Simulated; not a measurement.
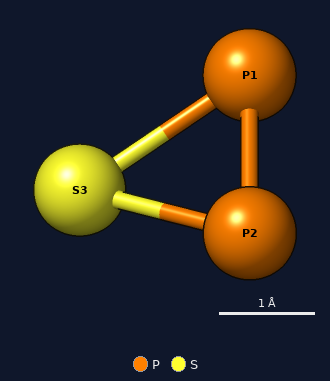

**Figure 1.** The input geometry (ball-and-stick view, seen at a tilt; atoms are numbered from 1 in the order of the input). Bond lengths as drawn: P–P 1.99 Å and P–S 2.16 Å.

**P$_{2}$S: geometry relaxation**

System: P$_{2}$S.
Method: RKS PBE0-D4/def2-TZVP.

The geometry: GFN1-xTB start. Figures and captions count atoms from 1; the log counts them from 0 in places.

Input:
```yaml
crystal:
  periodic: [false, false, false]
  atoms:
    - {symbol: P, position_ang: [0.398500, 0.343240, -1.060580]}
    - {symbol: P, position_ang: [-1.166630, 0.128480, 0.156890]}
    - {symbol: S, position_ang: [0.768140, -0.471720, 0.903690]}
basis:
  gaussian: {orbitals: def2-TZVP}
hamiltonian: {xc: pbe0, dispersion: d4}
scf: {lower_state_search: "off"}
output: {orbitals: {seedname: orbitals}}
relax: {f_tol: 0.02, max_steps: 100}
```

Launched with:
```bash
dft run in.yaml --threads 4 --pin off --events-out ev --progress --plain --max-ram 3916MiB
```

What the program printed:
```
Functional definition: PBE0
  name "PBE0"
  cite "Adamo & Barone, J. Chem. Phys. 110, 6158 (1999) doi:10.1063/1.478522"
  cite "Perdew, Burke & Ernzerhof, Phys. Rev. Lett. 77, 3865 (1996) doi:10.1103/PhysRevLett.77.3865"
  parent pbe
  parameter a = 0.25
  parameter kappa = 0.804
  parameter beta = 0.06672455060314922
  exchange = (1 - a)*pbe_x(kappa = kappa, mu = beta*pi^2/3) + a*exact_x
  correlation = pbe_c(beta = beta)
these checks for a lower state are left out or cut short: stability, starts, cluster_reference, orbital_swaps, neighbouring_geometries, increment
835 factors; their error is unknown
mean field evaluation 1: about -29401.8296 eV, gradient 1.6e1 eV
mean field evaluation 2: about -29401.3661 eV, gradient 2.1e1 eV
mean field evaluation 4: about -29402.6319 eV, gradient 1.3e0 eV
mean field evaluation 8: about -29402.6793 eV, gradient 1.0e-1 eV
mean field evaluation 16: about -29402.6793 eV, gradient 3.1e-6 eV
mean field -29402.67933075 eV, -1080.5285355531 hartree, gradient 3.1e-6 eV, S^2 0.000000; 0 other end points of the search recorded, 0 dependent functions left out
the calculation of the forces begins
reference -29402.67935128 eV, -1080.5285363077 hartree; 23, 23 occupied and 88, 88 virtual orbitals, 835 factors
relax step   1: F+E_penalty+E_count = -29402.78636901 eV  Δ(F+E_penalty+E_count) = +0.000e0 eV  max|allowed force component| = 2.797e-1 eV/Å  Δτ_max = 0.0000 Å  (15 SCF iters, accepted)
these checks for a lower state are left out or cut short: stability, starts, cluster_reference, orbital_swaps, neighbouring_geometries, increment
835 factors; their error is unknown
mean field -29402.68155046 eV, -1080.5286171259 hartree, gradient 2.4e-6 eV, S^2 0.000000; 0 other end points of the search recorded, 0 dependent functions left out
the calculation of the forces begins
reference -29402.68157097 eV, -1080.5286178799 hartree; 23, 23 occupied and 88, 88 virtual orbitals, 835 factors
relax step   2: F+E_penalty+E_count = -29402.78859686 eV  Δ(F+E_penalty+E_count) = -2.228e-3 eV  max|allowed force component| = 6.476e-2 eV/Å  Δτ_max = 0.0081 Å  (21 SCF iters, accepted)
these checks for a lower state are left out or cut short: stability, starts, cluster_reference, orbital_swaps, neighbouring_geometries, increment
835 factors; their error is unknown
mean field evaluation 32: about -29402.6817 eV, gradient 1.7e-6 eV
mean field -29402.68166891 eV, -1080.5286214790 hartree, gradient 1.7e-6 eV, S^2 0.000000; 0 other end points of the search recorded, 0 dependent functions left out
the calculation of the forces begins
reference -29402.68168943 eV, -1080.5286222331 hartree; 23, 23 occupied and 88, 88 virtual orbitals, 835 factors
relax step   3: F+E_penalty+E_count = -29402.78871256 eV  Δ(F+E_penalty+E_count) = -1.157e-4 eV  max|allowed force component| = 4.060e-3 eV/Å  Δτ_max = 0.0014 Å  (16 SCF iters, accepted)
```

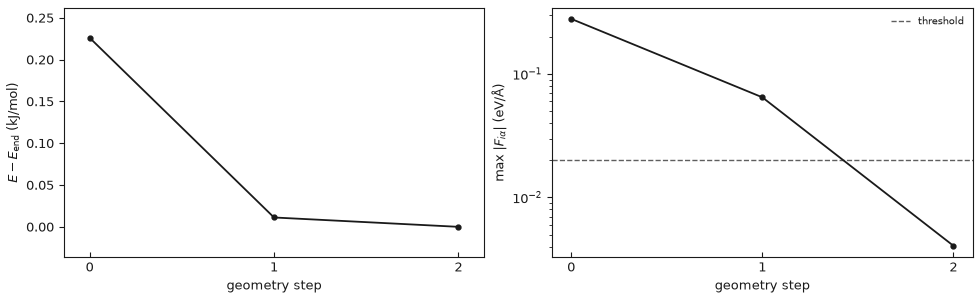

**Figure 2.** Progress of the relaxation, step by step (the first geometry is step 0 here and step 1 in the log). The largest moves after the best rigid fit, 0.007 Å, are those of P1 and P2. Largest moves by element: P 0.007 Å, S 0.004 Å. Among the contacts that change: P1–P2 1.994 → 1.982 Å. Over 2 geometry steps the energy falls by 0.23 kJ/mol. The largest force component goes from 0.28 to 0.0041 eV/Å. (Atoms are counted from 1 in the order of the input.)

```
Total energy: -29402.78873308 eV, -1080.5325560145 hartree
Atom 0 at     0.392309     0.343255    -1.058013 Å, force    -0.000073     0.001447    -0.003733 eV/Å
Atom 1 at    -1.162629     0.129843     0.151659 Å, force    -0.002516     0.000533    -0.000327 eV/Å
Atom 2 at     0.770330    -0.473098     0.906354 Å, force     0.002590    -0.001980     0.004060 eV/Å
Dipole moment:    -0.165409     0.101642    -0.194763 e Å
Checks for a lower state left out: stability, starts, cluster_reference, orbital_swaps, neighbouring_geometries, increment
```

Trajectory as extended XYZ (Å, eV, eV/Å), 3 frames, from step=1 to step=3:
```
3
Properties=species:S:1:pos:R:3:forces:R:3 step=1 energy=-29402.78637
P     0.3985    0.3432   -1.0606   -0.2797  -0.0216   0.1738
P    -1.1666    0.1285    0.1569    0.2369   0.0485  -0.2258
S     0.7681   -0.4717    0.9037    0.0428  -0.0269   0.0519
3
Properties=species:S:1:pos:R:3:forces:R:3 step=2 energy=-29402.78860
P     0.3911    0.3431   -1.0572    0.0614   0.0103  -0.0526
P    -1.1616    0.1301    0.1507   -0.0648  -0.0077   0.0474
S     0.7705   -0.4732    0.9066    0.0034  -0.0026   0.0052
3
Properties=species:S:1:pos:R:3:forces:R:3 step=3 energy=-29402.78871
P     0.3923    0.3433   -1.0580   -0.0001   0.0014  -0.0037
P    -1.1626    0.1298    0.1517   -0.0025   0.0005  -0.0003
S     0.7703   -0.4731    0.9064    0.0026  -0.0020   0.0041
```

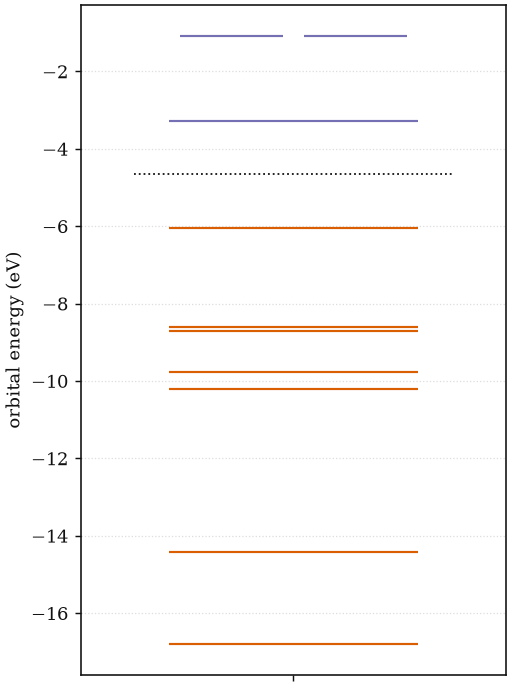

**Figure 3.** Orbital energies near the frontier; the dotted line parts filled from empty levels, and levels within 0.02 eV of each other stand side by side. Highest filled −6.04 eV, lowest empty −3.28 eV, 2.76 eV apart.

Results in brief:

| quantity | value |
| --- | --- |
| outcome | converged |
| total energy | −29402.7887 eV |
| mean-field energy | −29402.6817 eV |
| dispersion energy | −0.1070 eV |
| HOMO | −6.04 eV |
| LUMO | −3.28 eV |
| largest force (length of the vector) at the end | 0.005 eV/Å |
| dipole moment | 1.32 D |
| hardware | 4 threads of Arm Neoverse V1, 23 GiB of memory available, shared host |
| wall time | 1.9 s (CPU time 6.6 s) |
| peak memory | 0.2 GiB |
